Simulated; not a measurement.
## Geometry relaxation of Ca₃GeS (part 1 of 2)

System: Ca₃GeS (Pm-3m, 5 atoms in the cell).
Method: DFT r2SCAN, scalar-relativistic, plane waves, PAW, no spin polarisation.

The structure was made by swapping elements on the sites of another compound; it need not be a known phase. It belongs to a series of runs on one base structure; here: O -> S, Pb -> Ge on all its sites, cell and atoms relaxed. Figures and captions count atoms from 1; the log counts them from 0 in places.

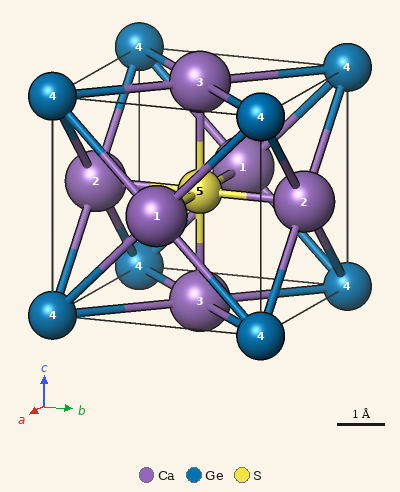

The structure as given in the input (ball-and-stick view of the cell of the calculation, seen slightly off an axis; atoms are numbered from 1 in the order of the input). An atom can appear more than once, as a periodic image.

## Results in brief

- outcome: converged
- space group (tolerance 0.01 Å): Pm-3m (221)
- electrons treated: 50
- free energy: −10679.1554 eV
- Fermi energy: 7.285 eV
- gap on the k-point mesh: 0.29 eV
- pressure: 0.06 GPa
- final volume: 142.95 Å³
- largest force (length of the vector) at the end: under 0.001 eV/Å
- final cell: a = 5.229 Å, b = 5.229 Å, c = 5.229 Å, α = 90.00°, β = 90.00°, γ = 90.00°
- hardware: 1 thread of Arm Neoverse V2, 24 GiB of memory available, shared host
- wall time: 27 s
- peak memory: 0.67 GiB

## The input
```yaml
crystal:
  lattice:
    - [4.8948812997, 0.0, 0.0]
    - [0.0, 4.8948812997, 0.0]
    - [0.0, 0.0, 4.8948812997]
  atoms:
    - { symbol: Ca, position: [0.0, 0.5, 0.5] }
    - { symbol: Ca, position: [0.5, 0.0, 0.5] }
    - { symbol: Ca, position: [0.5, 0.5, 0.0] }
    - { symbol: Ge, position: [0.0, 0.0, 0.0] }
    - { symbol: S, position: [0.5, 0.5, 0.5] }
basis:
  ecutwfc: 500
kpoints:
  mp_grid: { grid: [4, 4, 4] }
hamiltonian:
  xc: r2scan
scf:
  occupations: { method: gaussian, width: 0.1 }
output:
  forces: true
  stress: true
  eigenvalues: true
relax:
  adjacent_minimum: "off"
  f_tol: 0.05
  max_steps: 60
  cell: { stress_tol: 0.5 }
```

Launched with:
```bash
dft run input.yaml --threads 1 --pin off --max-ram 2560MiB --backend cpu --events-out ev --progress --plain --runs-dir out
```

## The program's output
```
Engine: dft, aarch64-unknown-linux-gnu
Pseudopotentials: kind: paw
Pseudopotential: Ca, paw, valence charge 10, recommended cutoff 500 eV (meta_gga), Ca.paw
Pseudopotential: Ge, paw, valence charge 14, recommended cutoff 500 eV (meta_gga), Ge.paw
Pseudopotential: S, paw, valence charge 6, recommended cutoff 500 eV (meta_gga), S.paw
Functional definition: r2SCAN
  parameter k0 = 0.174
  parameter k1 = 0.065
  parameter a1 = 4.9479
  exchange = r2scan_x(k0 = k0, k1 = k1, a1 = a1)
  correlation = r2scan_c
Crystal: 5 atoms, lattice volume = 117.281 Å³
Basis set: ecut = 500 eV, 2945 PW (Γ), exchange–correlation on 144×144×144 points (64 copies of the dense FFT grid, shifted against one another)
Bands: 30, of which v1, the nominal top of the filled ones, is band 25 counted from 1 (24 counted from 0)
Symmetry: 48 space group operations
Space group: Pm-3m (ITA 221), of the structure as read, at distance tolerance 4.9e-5 Å
k-points: 10 of 64
Non-local potential: Ca, projectors of the file, l = 0: 3, l = 1: 2, l = 2: 2
Non-local potential: Ge, projectors of the file, l = 0: 2, l = 1: 2, l = 2: 3, l = 3: 1
Non-local potential: S, projectors of the file, l = 0: 2, l = 1: 2, l = 2: 2
PAW form: soft (Blöchl's): semilocal exchange-correlation on the pseudo side does not see the compensation charge
PAW frozen core: Ca, regenerated for the run's functional (the file was generated under x = pbe(κ = 0.804, μ = 0.2195149727645171), c = pbe(β = 0.06672455060314922))
PAW frozen core: Ge, regenerated for the run's functional (the file was generated under x = pbe(κ = 0.804, μ = 0.2195149727645171), c = pbe(β = 0.06672455060314922))
PAW frozen core: S, regenerated for the run's functional (the file was generated under x = pbe(κ = 0.804, μ = 0.2195149727645171), c = pbe(β = 0.06672455060314922))
PAW one-centre angular grid: Ca, 302 points (default); XC on 160 Gauss nodes
PAW one-centre angular grid: Ge, 590 points (default); XC on 160 Gauss nodes
PAW one-centre angular grid: S, 302 points (default); XC on 160 Gauss nodes
Initial density: superposition of atomic densities (neutral atoms: chi_scale 0, normalization atom), corrected by the library's trained network
Initial wavefunctions: pseudopotential atomic-orbital guess
Functional: x = r2scan, c = r2scan; τ floored in thin density (d = 2e-4 eV/Å³)
SCF iter   1: F=—  HF=-10678.085596 eV  |F-HF|=—  |Δ(HF+E_count)|=         —  Δρ=7.13e-3  dr2=1.45e-1  dr2_τ=4.14e-2  ethr=1.77e-3  ⟨swp⟩=8.9  Hψ=1433  notcnv=0
preconditioner: auto → Resta (q_TF=auto, 2.367 Å⁻¹)  ε∞=5.6  [insulator: Δε(μ)=0.134 eV  Ē_g=5.984 eV  σ=0.100 eV  W_gap=0.66  n_scr=26 (ndim 8)  ℏωp=12.8 eV  f_vac=0.000  D(μ)=0.68/eV (n_scr^D=0)  ε∞_Penn≈5.6]
SCF iter   2: F=—  HF=-10678.276450 eV  |F-HF|=—  |Δ(HF+E_count)|=   1.91e-1  Δρ=3.33e-3  dr2=2.45e-2  dr2_τ=4.67e-4  ethr=2.90e-4  ⟨swp⟩=3.0  Hψ=662  notcnv=0  defer=7
preconditioner: auto → Kerker (q_TF=auto, 2.367 Å⁻¹)  [metal: Δε(μ)=0.044 eV  Ē_g=5.935 eV  σ=0.100 eV  W_gap=0.25  n_scr=26 (ndim 8)  ℏωp=12.8 eV  f_vac=0.000  D(μ)=1.06/eV (n_scr^D=0)]
SCF iter   3: F=—  HF=-10678.274683 eV  |F-HF|=—  |Δ(HF+E_count)|=   1.77e-3  Δρ=1.32e-3  dr2=1.82e-3  dr2_τ=1.12e-4  ethr=4.89e-5  ⟨swp⟩=2.8  Hψ=481  notcnv=0  defer=7
SCF iter   4: F=—  HF=-10678.274876 eV  |F-HF|=—  |Δ(HF+E_count)|=   1.93e-4  Δρ=5.55e-4  dr2=3.21e-4  dr2_τ=1.56e-5  ethr=3.63e-6  ⟨swp⟩=2.0  Hψ=515  notcnv=0  defer=7
SCF iter   5: F=—  HF=-10678.275019 eV  |F-HF|=—  |Δ(HF+E_count)|=   1.43e-4  Δρ=1.72e-4  dr2=5.92e-5  dr2_τ=1.55e-6  ethr=6.42e-7  ⟨swp⟩=2.1  Hψ=388  notcnv=0  defer=7
SCF iter   6: F=—  HF=-10678.275030 eV  |F-HF|=—  |Δ(HF+E_count)|=   1.11e-5  Δρ=3.26e-5  dr2=9.26e-7  dr2_τ=1.19e-7  ethr=1.18e-7  ⟨swp⟩=2.0  Hψ=369  notcnv=0  defer=7
SCF iter   7: F=—  HF=-10678.275031 eV  |F-HF|=—  |Δ(HF+E_count)|=   1.02e-6  Δρ=8.87e-6  dr2=1.10e-7  dr2_τ=2.21e-9  ethr=2.00e-10  ⟨swp⟩=9.4  Hψ=1511  notcnv=0
SCF iter   8: F=-10678.275031 eV  HF=-10678.275031 eV  |F-HF|=4.35e-9  |Δ(HF+E_count)|=   7.31e-8  Δρ=2.32e-6  dr2=1.03e-8  dr2_τ=1.10e-10  ethr=2.00e-10  ⟨swp⟩=4.1  Hψ=926  notcnv=0
SCF 1 converged in 8 iterations: F = -10678.275031 eV  dr2 = 1.03e-8
  greatest PAW one-centre occupation: 0.998 electrons in one spin orbital (limit 2), on the Ge atom at site 3 (counted from 0), in its partial waves of l = 2
relax step   1: F+E_penalty+E_count = -10678.27503111 eV  Δ(F+E_penalty+E_count) = +0.000e0 eV  max|allowed force component| = 2.209e-29 eV/Å  Δτ_max = 0.0000 Å  P = +12.871 GPa  Ω = 117.281 Å³  (8 SCF iters, dr2 threshold 1.00e-7 eV, accepted)
Crystal: 5 atoms, lattice volume = 135.283 Å³
Basis set: ecut = 500 eV, 3407 PW (Γ), exchange–correlation on 144×144×144 points (64 copies of the dense FFT grid, shifted against one another)
Initial density: handed on by an earlier stage of this run
Initial wavefunctions: those handed on with the density
iter 1 solved again at ethr=4.55e-4 eV; its pass at ethr=3.10e-3 eV (dr2=2.27e-1 eV) is discarded
SCF iter   1: F=—  HF=-10678.372595 eV  |F-HF|=—  |Δ(HF+E_count)|=         —  Δρ=6.54e-3  dr2=2.27e-1  dr2_τ=5.48e-1  ethr=4.55e-4  ⟨swp⟩=1.0  Hψ=1726  notcnv=0
preconditioner: auto → Resta (q_TF=auto, 2.311 Å⁻¹)  ε∞=5.5  [insulator: Δε(μ)=0.586 eV  Ē_g=5.648 eV  σ=0.100 eV  W_gap=1.00  n_scr=26 (ndim 8)  ℏωp=11.9 eV  f_vac=0.000  D(μ)=0.00/eV (n_scr^D=0)  ε∞_Penn≈5.5]
SCF iter   2: F=—  HF=-10679.098857 eV  |F-HF|=—  |Δ(HF+E_count)|=   7.26e-1  Δρ=3.48e-3  dr2=6.12e-2  dr2_τ=3.15e-4  ethr=4.55e-4  ⟨swp⟩=2.1  Hψ=601  notcnv=0
SCF iter   3: F=—  HF=-10679.087111 eV  |F-HF|=—  |Δ(HF+E_count)|=   1.17e-2  Δρ=1.97e-3  dr2=5.44e-3  dr2_τ=7.30e-4  ethr=1.22e-4  ⟨swp⟩=3.1  Hψ=694  notcnv=0  defer=7
SCF iter   4: F=—  HF=-10679.086938 eV  |F-HF|=—  |Δ(HF+E_count)|=   1.73e-4  Δρ=8.45e-4  dr2=1.34e-3  dr2_τ=4.76e-5  ethr=1.09e-5  ⟨swp⟩=2.0  Hψ=505  notcnv=0  defer=7
SCF iter   5: F=—  HF=-10679.087730 eV  |F-HF|=—  |Δ(HF+E_count)|=   7.92e-4  Δρ=4.30e-4  dr2=4.00e-4  dr2_τ=3.04e-5  ethr=2.68e-6  ⟨swp⟩=2.0  Hψ=517  notcnv=0  defer=7
SCF iter   6: F=—  HF=-10679.087651 eV  |F-HF|=—  |Δ(HF+E_count)|=   7.85e-5  Δρ=1.87e-4  dr2=4.20e-5  dr2_τ=3.22e-6  ethr=8.00e-7  ⟨swp⟩=2.0  Hψ=513  notcnv=0  defer=7
SCF iter   7: F=—  HF=-10679.087677 eV  |F-HF|=—  |Δ(HF+E_count)|=   2.57e-5  Δρ=3.15e-5  dr2=1.99e-6  dr2_τ=4.23e-8  ethr=8.40e-8  ⟨swp⟩=2.0  Hψ=473  notcnv=0  defer=7
SCF iter   8: F=-10679.087681 eV  HF=-10679.087681 eV  |F-HF|=9.89e-8  |Δ(HF+E_count)|=   4.60e-6  Δρ=1.55e-5  dr2=3.40e-7  dr2_τ=3.71e-8  ethr=1.00e-9  ⟨swp⟩=9.6  Hψ=1413  notcnv=0
SCF 2 converged in 8 iterations: F = -10679.087681 eV  dr2 = 3.40e-7
relax step   2: F+E_penalty+E_count = -10679.08768137 eV  Δ(F+E_penalty+E_count) = -8.127e-1 eV  max|allowed force component| = 1.182e-29 eV/Å  Δτ_max = 0.0000 Å  P = +2.737 GPa  Ω = 135.283 Å³  energy of the carried Pulay correction = -3.091e-3 eV  (8 SCF iters, dr2 threshold 5.00e-7 eV, accepted)
Crystal: 5 atoms, lattice volume = 141.125 Å³
Basis set: ecut = 500 eV, 3695 PW (Γ), exchange–correlation on 144×144×144 points (64 copies of the dense FFT grid, shifted against one another)
iter 1 solved again at ethr=2.62e-5 eV; its pass at ethr=3.10e-3 eV (dr2=1.31e-2 eV) is discarded
SCF iter   1: F=—  HF=-10679.073491 eV  |F-HF|=—  |Δ(HF+E_count)|=         —  Δρ=1.58e-3  dr2=1.30e-2  dr2_τ=4.40e-2  ethr=2.62e-5  ⟨swp⟩=1.0  Hψ=1658  notcnv=0
preconditioner: auto → Resta (q_TF=auto, 2.295 Å⁻¹)  ε∞=5.4  [insulator: Δε(μ)=0.369 eV  Ē_g=5.555 eV  σ=0.100 eV  W_gap=0.99  n_scr=26 (ndim 8)  ℏωp=11.7 eV  f_vac=0.000  D(μ)=0.04/eV (n_scr^D=0)  ε∞_Penn≈5.4]
SCF iter   2: F=—  HF=-10679.146914 eV  |F-HF|=—  |Δ(HF+E_count)|=   7.34e-2  Δρ=8.62e-4  dr2=3.10e-3  dr2_τ=3.68e-5  ethr=2.60e-5  ⟨swp⟩=2.0  Hψ=600  notcnv=0
SCF iter   3: F=—  HF=-10679.146637 eV  |F-HF|=—  |Δ(HF+E_count)|=   2.76e-4  Δρ=4.30e-4  dr2=3.04e-4  dr2_τ=3.38e-5  ethr=6.19e-6  ⟨swp⟩=3.0  Hψ=587  notcnv=0
SCF iter   4: F=—  HF=-10679.146689 eV  |F-HF|=—  |Δ(HF+E_count)|=   5.12e-5  Δρ=1.90e-4  dr2=7.68e-5  dr2_τ=2.57e-6  ethr=6.09e-7  ⟨swp⟩=2.0  Hψ=519  notcnv=0
SCF iter   5: F=—  HF=-10679.146752 eV  |F-HF|=—  |Δ(HF+E_count)|=   6.31e-5  Δρ=9.12e-5  dr2=1.71e-5  dr2_τ=1.33e-6  ethr=1.54e-7  ⟨swp⟩=2.0  Hψ=524  notcnv=0
SCF iter   6: F=—  HF=-10679.146753 eV  |F-HF|=—  |Δ(HF+E_count)|=   1.14e-6  Δρ=4.36e-5  dr2=2.34e-6  dr2_τ=1.67e-7  ethr=3.42e-8  ⟨swp⟩=2.0  Hψ=519  notcnv=0
SCF iter   7: F=-10679.146756 eV  HF=-10679.146756 eV  |F-HF|=1.80e-7  |Δ(HF+E_count)|=   2.81e-6  Δρ=7.88e-6  dr2=1.53e-7  dr2_τ=2.18e-9  ethr=1.00e-9  ⟨swp⟩=7.6  Hψ=1336  notcnv=0
SCF 3 converged in 7 iterations: F = -10679.146756 eV  dr2 = 1.53e-7
relax step   3: F+E_penalty+E_count = -10679.14675592 eV  Δ(F+E_penalty+E_count) = -5.907e-2 eV  max|allowed force component| = 1.499e-29 eV/Å  Δτ_max = 0.0000 Å  P = +0.626 GPa  Ω = 141.125 Å³  energy of the carried Pulay correction = -4.002e-3 eV  (7 SCF iters, dr2 threshold 5.00e-7 eV, accepted)
Crystal: 5 atoms, lattice volume = 142.954 Å³
iter 1 solved again at ethr=1.80e-6 eV; its pass at ethr=3.10e-3 eV (dr2=9.00e-4 eV) is discarded
SCF iter   1: F=—  HF=-10679.143369 eV  |F-HF|=—  |Δ(HF+E_count)|=         —  Δρ=4.58e-4  dr2=1.10e-3  dr2_τ=4.00e-3  ethr=1.80e-6  ⟨swp⟩=2.0  Hψ=1631  notcnv=0
preconditioner: auto → Resta (q_TF=auto, 2.290 Å⁻¹)  ε∞=5.4  [insulator: Δε(μ)=0.320 eV  Ē_g=5.522 eV  σ=0.100 eV  W_gap=0.98  n_scr=26 (ndim 8)  ℏωp=11.6 eV  f_vac=0.000  D(μ)=0.08/eV (n_scr^D=0)  ε∞_Penn≈5.4]
SCF iter   2: F=—  HF=-10679.150298 eV  |F-HF|=—  |Δ(HF+E_count)|=   6.93e-3  Δρ=2.50e-4  dr2=2.44e-4  dr2_τ=3.90e-6  ethr=1.80e-6  ⟨swp⟩=2.0  Hψ=555  notcnv=0
SCF iter   3: F=—  HF=-10679.150293 eV  |F-HF|=—  |Δ(HF+E_count)|=   4.45e-6  Δρ=1.18e-4  dr2=2.57e-5  dr2_τ=2.27e-6  ethr=4.89e-7  ⟨swp⟩=3.0  Hψ=579  notcnv=0
SCF iter   4: F=—  HF=-10679.150300 eV  |F-HF|=—  |Δ(HF+E_count)|=   7.26e-6  Δρ=5.09e-5  dr2=5.78e-6  dr2_τ=2.04e-7  ethr=5.14e-8  ⟨swp⟩=2.0  Hψ=519  notcnv=0
SCF iter   5: F=—  HF=-10679.150306 eV  |F-HF|=—  |Δ(HF+E_count)|=   5.60e-6  Δρ=2.47e-5  dr2=1.16e-6  dr2_τ=9.19e-8  ethr=1.16e-8  ⟨swp⟩=2.0  Hψ=524  notcnv=0
SCF iter   6: F=-10679.150307 eV  HF=-10679.150306 eV  |F-HF|=1.70e-7  |Δ(HF+E_count)|=   3.58e-7  Δρ=1.20e-5  dr2=1.66e-7  dr2_τ=1.28e-8  ethr=1.00e-9  ⟨swp⟩=6.6  Hψ=1218  notcnv=0
SCF 4 converged in 6 iterations: F = -10679.150307 eV  dr2 = 1.66e-7
relax step   4: F+E_penalty+E_count = -10679.15030652 eV  Δ(F+E_penalty+E_count) = -3.551e-3 eV  max|allowed force component| = 7.481e-30 eV/Å  Δτ_max = 0.0000 Å  P = +0.051 GPa  Ω = 142.954 Å³  energy of the carried Pulay correction = -4.279e-3 eV  (6 SCF iters, dr2 threshold 5.00e-7 eV, accepted)
Basis set: ecut = 500 eV, 3695 PW (Γ), exchange–correlation on 160×160×160 points (64 copies of the dense FFT grid, shifted against one another)
Initial wavefunctions: pseudopotential atomic-orbital guess (no wavefunctions were taken with the density)
iter 1 solved again at ethr=4.74e-7 eV; its pass at ethr=3.10e-3 eV (dr2=2.37e-4 eV) is discarded
SCF iter   1: F=—  HF=-10679.152210 eV  |F-HF|=—  |Δ(HF+E_count)|=         —  Δρ=4.87e-4  dr2=1.61e-5  dr2_τ=4.77e-5  ethr=4.74e-7  ⟨swp⟩=3.5  Hψ=2269  notcnv=0
preconditioner: auto → Resta (q_TF=auto, 2.290 Å⁻¹)  ε∞=5.4  [insulator: Δε(μ)=0.292 eV  Ē_g=5.518 eV  σ=0.100 eV  W_gap=0.96  n_scr=26 (ndim 8)  ℏωp=11.6 eV  f_vac=0.000  D(μ)=0.13/eV (n_scr^D=0)  ε∞_Penn≈5.4]
SCF iter   2: F=—  HF=-10679.154353 eV  |F-HF|=—  |Δ(HF+E_count)|=   2.14e-3  Δρ=2.54e-4  dr2=6.44e-6  dr2_τ=1.82e-5  ethr=3.22e-8  ⟨swp⟩=2.0  Hψ=526  notcnv=0
SCF iter   3: F=—  HF=-10679.155296 eV  |F-HF|=—  |Δ(HF+E_count)|=   9.43e-4  Δρ=7.27e-5  dr2=5.77e-7  dr2_τ=1.44e-6  ethr=1.29e-8  ⟨swp⟩=2.0  Hψ=526  notcnv=0
SCF iter   4: F=—  HF=-10679.155373 eV  |F-HF|=—  |Δ(HF+E_count)|=   7.64e-5  Δρ=7.44e-6  dr2=4.29e-8  dr2_τ=7.27e-9  ethr=1.15e-9  ⟨swp⟩=2.0  Hψ=556  notcnv=0
SCF iter   5: F=—  HF=-10679.155373 eV  |F-HF|=—  |Δ(HF+E_count)|=   3.36e-7  Δρ=1.38e-6  dr2=5.07e-9  dr2_τ=1.21e-10  ethr=8.59e-11  ⟨swp⟩=2.8  Hψ=529  notcnv=0
SCF iter   6: F=-10679.155373 eV  HF=-10679.155373 eV  |F-HF|=8.37e-10  |Δ(HF+E_count)|=   8.23e-9  Δρ=5.93e-7  dr2=9.67e-10  dr2_τ=1.39e-11  ethr=1.00e-11  ⟨swp⟩=4.5  Hψ=958  notcnv=0
SCF 5 converged in 6 iterations: F = -10679.155373 eV  dr2 = 9.67e-10
relax step   5: F+E_penalty+E_count = -10679.15537308 eV  Δ(F+E_penalty+E_count) = -5.067e-3 eV  max|allowed force component| = 4.299e-30 eV/Å  Δτ_max = 0.0000 Å  P = +0.057 GPa  Ω = 142.954 Å³  stress off target by 5.68e-2 GPa  SCF on the basis re-selected at this cell (its energy is not comparable with the rows above)  (6 SCF iters)
```
